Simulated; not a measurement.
V4GeS8: field-gradient calculation

- system: V4GeS8 (Imm2, 13 atoms in the cell)
- method: DFT, PBE, plane waves, PAW, no spin polarisation

The structure derives from a Materials Project entry. Figures and captions count atoms from 1; the log counts them from 0 in places.

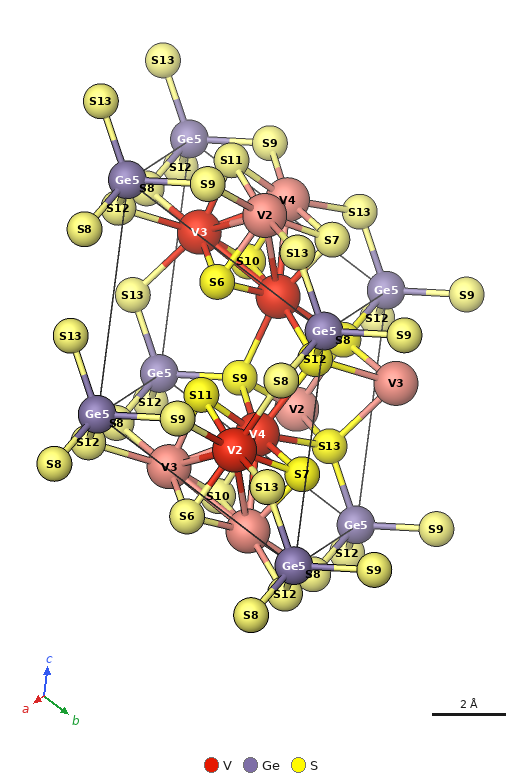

*The structure (ball-and-stick view of the cell of the calculation, seen slightly off an axis; neighbours outside the cell are drawn fainter; atoms are numbered from 1 in the order of the input).*

Near neighbours in the crystal (not all of them lie inside the picture): V has 6 S at 2.26 to 2.62 Å and 3 V at 2.65 to 2.90 Å; Ge has 4 S at 2.29 Å; S has 3 V at 2.26 to 2.29 Å; S has 1 Ge at 2.29 Å and 3 V at 2.54 to 2.62 Å.

Input file:
```yaml
crystal:
  lattice:
    - [-3.406054, 3.472761, 4.817183]
    - [3.406054, -3.472761, 4.817183]
    - [3.406054, 3.472761, -4.817183]
  atoms:
    - { symbol: V, position: [0.39461, 0.603537, 0.791073] }
    - { symbol: V, position: [0.812464, 0.603537, 0.208927] }
    - { symbol: V, position: [0.395029, 0.200604, 0.805575] }
    - { symbol: V, position: [0.395029, 0.589454, 0.194425] }
    - { symbol: Ge, position: [0.994347, 0.994347, 0.0] }
    - { symbol: S, position: [0.628695, 0.375064, 0.746369] }
    - { symbol: S, position: [0.628695, 0.882326, 0.253631] }
    - { symbol: S, position: [0.134383, 0.862835, 0.728452] }
    - { symbol: S, position: [0.134383, 0.405931, 0.271548] }
    - { symbol: S, position: [0.107948, 0.369037, 0.738911] }
    - { symbol: S, position: [0.630126, 0.369037, 0.261089] }
    - { symbol: S, position: [0.588027, 0.863096, 0.724931] }
    - { symbol: S, position: [0.138165, 0.863096, 0.275069] }
kpoints:
  mp_grid: { grid: [7, 7, 7] }
scf:
  occupations: { method: fermi_dirac, width: 0.05 }
  lower_state_search: standard
hamiltonian:
  xc: pbe
  pseudopotentials: { kind: paw, frozen_core: stored }
output:
  forces: true
  stress: true
  populations: true
  efg: { quadrupole_moments_barn: { V: -0.052, Ge: -0.196, S: -0.0694 } }
basis:
  xc_grid: 2
```

Launch command:
```bash
dft run input.yaml --threads 1 --pin off --max-ram 3072MiB --backend cpu --events-out ev --progress --plain --runs-dir out
```

Output:
```
Engine: dft, x86_64-unknown-linux-gnu
Pseudopotentials: kind: paw
Pseudopotential: V, paw, valence charge 13, recommended cutoff 420 eV (normal), V.paw
Pseudopotential: Ge, paw, valence charge 14, recommended cutoff 420 eV (normal), Ge.paw
Pseudopotential: S, paw, valence charge 6, recommended cutoff 420 eV (normal), S.paw
Functional definition: PBE
  parameter kappa = 0.804
  parameter beta = 0.06672455060314922
  exchange = pbe_x(kappa = kappa, mu = beta*pi^2/3)
  correlation = pbe_c(beta = beta)
Crystal: 13 atoms, lattice volume = 227.918 Å³
Basis set: ecut = 420 eV, 4489 PW (Γ), exchange–correlation on 96×96×96 points (8 copies of the dense FFT grid, shifted against one another)
Bands: 70, of which v1, the nominal top of the filled ones, is band 57 counted from 1 (56 counted from 0)
Symmetry: 4 space group operations
Space group: Imm2 (ITA 44), of the structure as read, at distance tolerance 6.1e-5 Å
k-points: 64 of 343 (time reversal used)
Non-local potential: V, projectors of the file, l = 0: 3, l = 1: 2, l = 2: 3, l = 3: 1
Non-local potential: Ge, projectors of the file, l = 0: 2, l = 1: 2, l = 2: 3, l = 3: 1
Non-local potential: S, projectors of the file, l = 0: 2, l = 1: 2, l = 2: 2
PAW form: soft (Blöchl's): semilocal exchange-correlation on the pseudo side does not see the compensation charge
PAW one-centre angular grid: V, 590 points (default); XC on 64 Gauss nodes
PAW one-centre angular grid: Ge, 590 points (default); XC on 64 Gauss nodes
PAW one-centre angular grid: S, 110 points (default); XC on 64 Gauss nodes
Initial density: superposition of atomic densities (neutral atoms: chi_scale 0, normalization atom), corrected by the library's trained network
Initial wavefunctions: pseudopotential atomic-orbital guess
Functional: x = pbe(κ = 0.804, μ = 0.2195149727645171), c = pbe(β = 0.06672455060314922)
SCF iter   1: F=—  HF=-23172.112156 eV  |F-HF|=—  |Δ(HF+E_count)|=         —  Δρ=5.84e-3  dr2=6.16e-2  ethr=1.77e-3  ⟨swp⟩=6.0  Hψ=16204  notcnv=0  defer=12
preconditioner: auto → Kerker (q_TF=auto, 2.431 Å⁻¹)  [metal: Δε(μ)=0.004 eV  Ē_g=7.105 eV  σ=0.050 eV  W_gap=0.02  n_scr=58 (ndim 8)  ℏωp=20.9 eV  f_vac=0.010  D(μ)=11.19/eV (n_scr^D=112)]
SCF iter   2: F=—  HF=-23172.104523 eV  |F-HF|=—  |Δ(HF+E_count)|=   7.63e-3  Δρ=2.33e-3  dr2=1.34e-2  ethr=5.40e-5  ⟨swp⟩=1.6  Hψ=5310  notcnv=0  defer=60
SCF iter   3: F=—  HF=-23172.105141 eV  |F-HF|=—  |Δ(HF+E_count)|=   6.18e-4  Δρ=7.34e-4  dr2=1.71e-3  ethr=1.17e-5  ⟨swp⟩=2.4  Hψ=5751  notcnv=0  defer=60
SCF iter   4: F=—  HF=-23172.105079 eV  |F-HF|=—  |Δ(HF+E_count)|=   6.24e-5  Δρ=2.05e-4  dr2=2.04e-4  ethr=1.50e-6  ⟨swp⟩=2.0  Hψ=5812  notcnv=0  defer=60
SCF iter   5: F=—  HF=-23172.105071 eV  |F-HF|=—  |Δ(HF+E_count)|=   8.07e-6  Δρ=8.23e-5  dr2=2.46e-5  ethr=1.79e-7  ⟨swp⟩=2.0  Hψ=6916  notcnv=0  defer=60
SCF iter   6: F=—  HF=-23172.105022 eV  |F-HF|=—  |Δ(HF+E_count)|=   4.82e-5  Δρ=3.35e-5  dr2=3.68e-6  ethr=2.16e-8  ⟨swp⟩=2.0  Hψ=6990  notcnv=0  defer=66
SCF iter   7: F=—  HF=-23172.105022 eV  |F-HF|=—  |Δ(HF+E_count)|=   1.91e-7  Δρ=1.54e-5  dr2=9.95e-7  ethr=3.23e-9  ⟨swp⟩=2.0  Hψ=6737  notcnv=0  defer=66
SCF iter   8: F=—  HF=-23172.105022 eV  |F-HF|=—  |Δ(HF+E_count)|=   1.59e-7  Δρ=5.38e-6  dr2=1.94e-7  ethr=8.73e-10  ⟨swp⟩=2.0  Hψ=6874  notcnv=0  defer=66
SCF iter   9: F=-23172.105022 eV  HF=-23172.105022 eV  |F-HF|=5.97e-9  |Δ(HF+E_count)|=   1.70e-8  Δρ=1.92e-6  dr2=1.98e-8  ethr=8.77e-11  ⟨swp⟩=8.9  Hψ=15982  notcnv=0
SCF 1 converged in 9 iterations: F = -23172.105022 eV  dr2 = 1.98e-8
  greatest PAW one-centre occupation: 1.000 electrons in one spin orbital (limit 2), on the V atom at site 0 (counted from 0), in its partial waves of l = 0
SCF converged after 9 iterations
Free energy (F): -23172.105022 eV
Harris-Foulkes:  -23172.105022 eV  (|F-HF|=5.97e-9)
Internal energy: -23172.011113 eV  (E = F + TS)
E sigma→0 (E₀):  -23172.058068 eV
Entropy (-TS):   -0.093909 eV (-7.224 meV/atom)
Fermi energy:    9.518713 eV
--- Per-component energies (eV) ---
  E_band       = -1019.167395
  E_kinetic    = 2313.959382
  E_local      = -9884.635689  (includes V_loc(G=0)·N_el)
  E_nonlocal   = 463.160790
  E_hartree    = 4329.937499
  E_xc         = -1375.470895
  E_vxc        = -1427.513638  (∫ρ·V_xc dr)
  E_paw        = -11273.702296  (= ΣΔE_a)
  E_vpaw       = -1144.012538  (= ΣTr[D̂ρ^β])
  E_aug_tail   = 0.001318  (compensation charges beyond the density's cutoff)
  E_ewald      = -7745.261221
  E_smearing   = -0.093909  (= −TS)
  E_closure    = 0.000000  (closes the sum)
  Σ components = -23172.105022   (vs F -23172.105022, Δ=0.00e0)
--- Forces (eV/Å), atoms counted from 1 ---
  atom   1  V      0.00000000    -0.07665383    -0.24299546
  atom   2  V      0.00000000     0.07665383    -0.24299546
  atom   3  V     -0.26369247     0.00000000     0.18619920
  atom   4  V      0.26369247     0.00000000     0.18619920
  atom   5  Ge     0.00000000     0.00000000     0.01814173
  atom   6  S      0.02398861     0.00000000    -0.05039439
  atom   7  S     -0.02398861     0.00000000    -0.05039439
  atom   8  S     -0.07620528     0.00000000     0.07067654
  atom   9  S      0.07620528     0.00000000     0.07067654
  atom  10  S      0.00000000    -0.10873625     0.09261189
  atom  11  S      0.00000000     0.10873625     0.09261189
  atom  12  S      0.00000000    -0.05976475    -0.06519716
  atom  13  S      0.00000000     0.05976475    -0.06519716
  max |Σ_I F_I| component: 5.71e-5 eV/Å
--- Stress (GPa, compression-positive) ---
        0.131624       0.000000       0.000000
        0.000000      -0.780325       0.000000
        0.000000       0.000000      -0.570195
  P = ⅓ Tr σ = -0.4063 GPa (-4.063 kbar)
--- PAW observables at the nuclei: V_zz in 10²¹ V/m², potentials from the cell's mean, atoms counted from 1 ---
  atom   1  V  V_zz =    -1.566472   η = 0.6222   by run symmetry: allowed   C_q = +1.9696 MHz
            electrostatic potential = -2690.063297 V   contact ρ = none
  atom   2  V  V_zz =    -1.566472   η = 0.6222   by run symmetry: allowed   C_q = +1.9696 MHz
            electrostatic potential = -2690.063297 V   contact ρ = none
  atom   3  V  V_zz =    +3.150260   η = 0.5376   by run symmetry: allowed   C_q = -3.9610 MHz
            electrostatic potential = -2690.148389 V   contact ρ = none
  atom   4  V  V_zz =    +3.150260   η = 0.5376   by run symmetry: allowed   C_q = -3.9610 MHz
            electrostatic potential = -2690.148389 V   contact ρ = none
  atom   5  Ge V_zz =    -0.741187   η = 0.5909   by run symmetry: allowed   C_q = +3.5127 MHz
            electrostatic potential = -4320.724846 V   contact ρ = none
  atom   6  S  V_zz =    -1.745525   η = 0.1481   by run symmetry: allowed   C_q = +2.9291 MHz
            electrostatic potential = -1635.078127 V   contact ρ = none
  atom   7  S  V_zz =    -1.745525   η = 0.1481   by run symmetry: allowed   C_q = +2.9291 MHz
            electrostatic potential = -1635.078127 V   contact ρ = none
  atom   8  S  V_zz =   +12.939807   η = 0.0001   by run symmetry: allowed   C_q = -21.7141 MHz
            electrostatic potential = -1634.502821 V   contact ρ = none
  atom   9  S  V_zz =   +12.939807   η = 0.0001   by run symmetry: allowed   C_q = -21.7141 MHz
            electrostatic potential = -1634.502821 V   contact ρ = none
  atom  10  S  V_zz =    -1.675759   η = 0.8392   by run symmetry: allowed   C_q = +2.8121 MHz
            electrostatic potential = -1635.191816 V   contact ρ = none
  atom  11  S  V_zz =    -1.675759   η = 0.8392   by run symmetry: allowed   C_q = +2.8121 MHz
            electrostatic potential = -1635.191816 V   contact ρ = none
  atom  12  S  V_zz =   +13.508973   η = 0.0036   by run symmetry: allowed   C_q = -22.6692 MHz
            electrostatic potential = -1634.522640 V   contact ρ = none
  atom  13  S  V_zz =   +13.508973   η = 0.0036   by run symmetry: allowed   C_q = -22.6692 MHz
            electrostatic potential = -1634.522640 V   contact ρ = none
--- Band table (eV; the first three rows and the last of 64) ---
  k-point 0: bands = ["-55.0211", "-55.0043", "-54.9357", "-54.9043", "-29.1107", "-28.9648", "-28.9315", "-28.9045", "-28.9006", "-28.8305", "-28.8191", "-28.7902", "-28.7747", "-28.6752", "-28.6704", "-28.6584", "-16.3381", "-16.3329", "-16.3284", "-16.2962", "-16.2938", "-5.6560", "-3.7568", "-3.5763", "-3.5595", "-3.5462", "-3.2547", "-3.1998", "-3.1867", "-0.2207", "3.0282", "3.0362", "3.0470", "3.8302", "4.3264", "4.3403", "5.6558", "5.7327", "5.8037", "6.1916", "6.3063", "6.3489", "6.3489", "6.5059", "6.5859", "6.6696", "6.8612", "7.0376", "7.0634", "7.1509", "7.4109", "8.0782", "8.0797", "8.1789", "8.6243", "8.6326", "9.4153", "9.4732", "9.5395", "9.6470", "10.8434", "10.9117", "11.0489", "11.1407", "11.2227", "11.3602", "11.7128", "11.7194", "12.1980", "12.2045"]
  k-point 1: bands = ["-55.0211", "-55.0044", "-54.9357", "-54.9043", "-29.1098", "-28.9645", "-28.9311", "-28.9046", "-28.9006", "-28.8303", "-28.8195", "-28.7906", "-28.7749", "-28.6754", "-28.6708", "-28.6585", "-16.3381", "-16.3329", "-16.3284", "-16.2962", "-16.2938", "-5.5735", "-3.8150", "-3.6655", "-3.5869", "-3.5673", "-3.3008", "-3.1948", "-3.1847", "0.0022", "3.1583", "3.2068", "3.2130", "3.8931", "4.3546", "4.4069", "5.2570", "5.6111", "5.7070", "6.1145", "6.1354", "6.2338", "6.4053", "6.4575", "6.5626", "6.6147", "6.7427", "6.9221", "7.0840", "7.1535", "7.4398", "7.9193", "7.9548", "8.0774", "8.7149", "8.7787", "9.4269", "9.5628", "9.6896", "9.7697", "10.8103", "10.8345", "11.0251", "11.1151", "11.2470", "11.2863", "11.5035", "11.7579", "12.0133", "12.0625"]
  k-point 2: bands = ["-55.0210", "-55.0044", "-54.9356", "-54.9043", "-29.1077", "-28.9638", "-28.9301", "-28.9049", "-28.9007", "-28.8299", "-28.8203", "-28.7915", "-28.7756", "-28.6758", "-28.6716", "-28.6588", "-16.3381", "-16.3328", "-16.3284", "-16.2962", "-16.2938", "-5.3382", "-4.0987", "-3.7470", "-3.6343", "-3.6163", "-3.4446", "-3.1691", "-3.1516", "0.5382", "3.3364", "3.6697", "3.6763", "4.1071", "4.5173", "4.6061", "4.6170", "5.3239", "5.3892", "5.8933", "5.9441", "6.0662", "6.0917", "6.2892", "6.4835", "6.5315", "6.5855", "6.7842", "6.8842", "7.0586", "7.1300", "7.6442", "7.7195", "8.2565", "8.8528", "8.9856", "9.3572", "9.6689", "9.7636", "10.2650", "10.7145", "10.7366", "11.0282", "11.0456", "11.2735", "11.2923", "11.5226", "11.7104", "11.7338", "11.8272"]
  k-point 63: bands = ["-55.0210", "-55.0043", "-54.9357", "-54.9043", "-29.1054", "-28.9619", "-28.9331", "-28.9025", "-28.9000", "-28.8306", "-28.8222", "-28.7900", "-28.7780", "-28.6774", "-28.6708", "-28.6590", "-16.3381", "-16.3329", "-16.3284", "-16.2962", "-16.2938", "-4.8542", "-4.6099", "-3.9064", "-3.6921", "-3.6751", "-3.4277", "-3.1962", "-3.1065", "1.1692", "3.0812", "4.2108", "4.4705", "4.5734", "4.5998", "4.7331", "5.0091", "5.0556", "5.2069", "5.4403", "5.4932", "5.6107", "5.8267", "5.8305", "6.0784", "6.2547", "6.3768", "6.4621", "6.9989", "7.0255", "7.1172", "7.3284", "7.3815", "8.5095", "9.0409", "9.1153", "9.2807", "9.6595", "9.8414", "10.4529", "10.5658", "10.6982", "11.1117", "11.2324", "11.2378", "11.4067", "11.4926", "11.4988", "11.6894", "11.8962"]
--- Löwdin populations: 13 sites ---
  site symbol       q [e]
     0      V     12.3792
     1      V     12.3792
     2      V     12.3989
     3      V     12.3989
     4     Ge     13.4427
     5      S      6.2216
     6      S      6.2216
     7      S      6.3069
     8      S      6.3069
     9      S      6.2269
    10      S      6.2269
    11      S      6.3120
    12      S      6.3120
  spilling = 0.007600 (of n_electrons = 114.000000)
```

File populations.tsv:
```
# site	symbol	l	j	q
# orbitals = lowdin
# n_electrons = 114.000000
# spilling = 0.007600
0	V	0_3S	-	1.990288
0	V	0_4S	-	0.492768
0	V	1_3P	-	5.994147
0	V	2_3D	-	3.901976
1	V	0_3S	-	1.990288
1	V	0_4S	-	0.492768
1	V	1_3P	-	5.994147
1	V	2_3D	-	3.901976
2	V	0_3S	-	1.989855
2	V	0_4S	-	0.492307
2	V	1_3P	-	5.993289
2	V	2_3D	-	3.923434
3	V	0_3S	-	1.989855
3	V	0_4S	-	0.492307
3	V	1_3P	-	5.993289
3	V	2_3D	-	3.923434
4	Ge	0_4S	-	1.331310
4	Ge	1_4P	-	2.113677
4	Ge	2_3D	-	9.997722
5	S	0_3S	-	1.789908
5	S	1_3P	-	4.431663
6	S	0_3S	-	1.789908
6	S	1_3P	-	4.431663
7	S	0_3S	-	1.744861
7	S	1_3P	-	4.561993
8	S	0_3S	-	1.744861
8	S	1_3P	-	4.561993
9	S	0_3S	-	1.792052
9	S	1_3P	-	4.434867
10	S	0_3S	-	1.792052
10	S	1_3P	-	4.434867
11	S	0_3S	-	1.752399
11	S	1_3P	-	4.559620
12	S	0_3S	-	1.752399
12	S	1_3P	-	4.559620
```

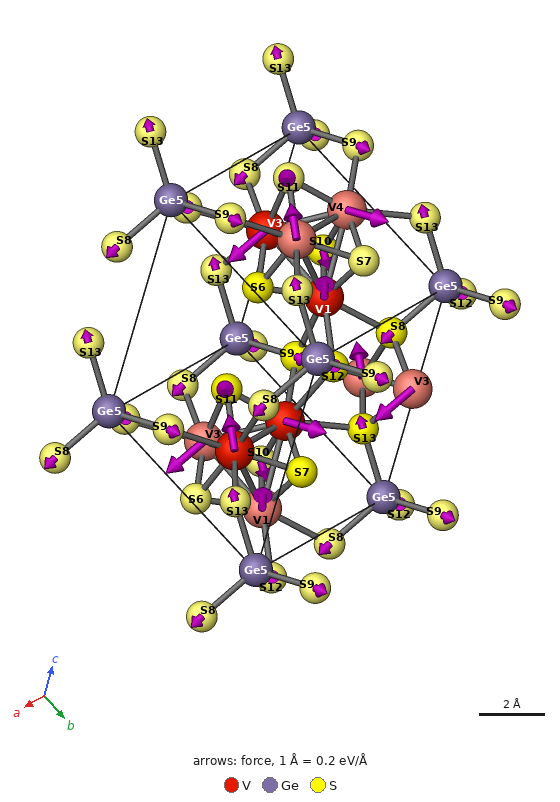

*Forces on the atoms as pink arrows (ball-and-stick view of the cell of the calculation, seen at an oblique angle; neighbours outside the cell are drawn fainter; atoms are numbered from 1 in the order of the input); the smallest are left out.*

The largest act on V3, V4 (0.32 eV/Å); V1, V2 (0.25 eV/Å); S10, S11 (0.14 eV/Å); S8, S9 (0.10 eV/Å). The geometry is not a stationary point of this energy.

Results in brief:

- outcome: converged
- space group (tolerance 0.01 Å): Imm2 (44)
- electrons treated: 114
- free energy: −23172.1050 eV
- Fermi energy: 9.519 eV
- pressure: −0.41 GPa
- field gradient V_zz (10²¹ V/m²): V −1.57, V −1.57, V 3.15, V 3.15, Ge −0.74, S −1.75, S −1.75, S 12.94 (the first 8 of 13 sites)
- largest force (length of the vector), held atoms and coordinates included: 0.323 eV/Å
- hardware: 1 thread of Intel Xeon (Sapphire Rapids), 64 GiB of memory available, shared host
- wall time: 81 s
- peak memory: 1 GiB

Notes:

Settings chosen away from the usual ones: basis.xc_grid = 2, scf.lower_state_search = "standard". The run has no spin polarisation, so a magnetic state may lie lower.
